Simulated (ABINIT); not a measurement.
# Bands of BN along high-symmetry lines

BN, trigonal, space group R3m (No. 160); a = 2.502 Å and c = 10.119 Å. These bands were taken from an LDA calculation by ABINIT (a plane-wave cutoff of 980 eV). Dots are the computed points. Zero is the top of the valence band.

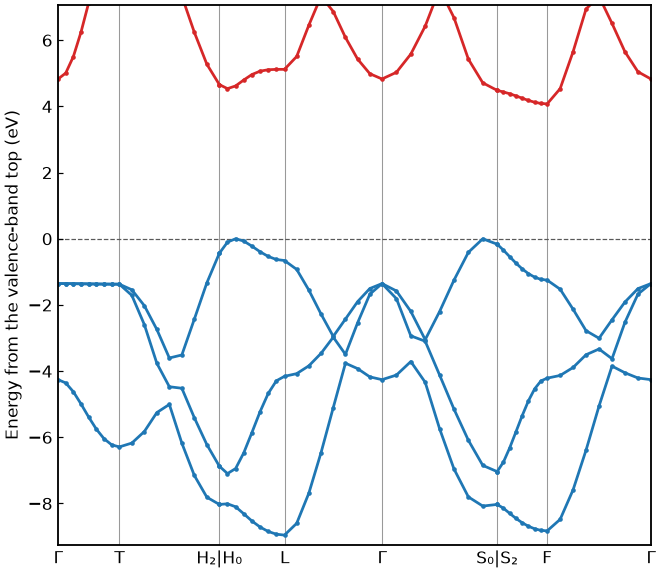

## Read from the plot

1. Where on the path is the highest filled state?
2. Where is the bottom of the conduction band?
3. Is the gap on this path direct, and how large is it?

## Answers

1. Between H₀ and L (about 25 % of the way from H₀). Another maximum, between S₀ and Γ (about 13 % of the way from S₀), lies only 2 meV lower.
2. At F.
3. Indirect, 4.08 eV; the smallest vertical gap is 4.62 eV.

Gaps from LDA tend to fall short of measured ones, often by a third or more.

Measured cost of this study's runs, whether or not they are used above (ABINIT, LDA, BN, 2 atoms, cutoff 36 Ha), all on 4 MPI ranks of Arm Neoverse N1, shared host:

| run | k-mesh | wall time |
| --- | --- | --- |
| SCF | 10×10×10 | 31 s |
| bands | – | 10 s |

Each time is that of one step. Some steps read the files of earlier runs, which need not all be listed here.
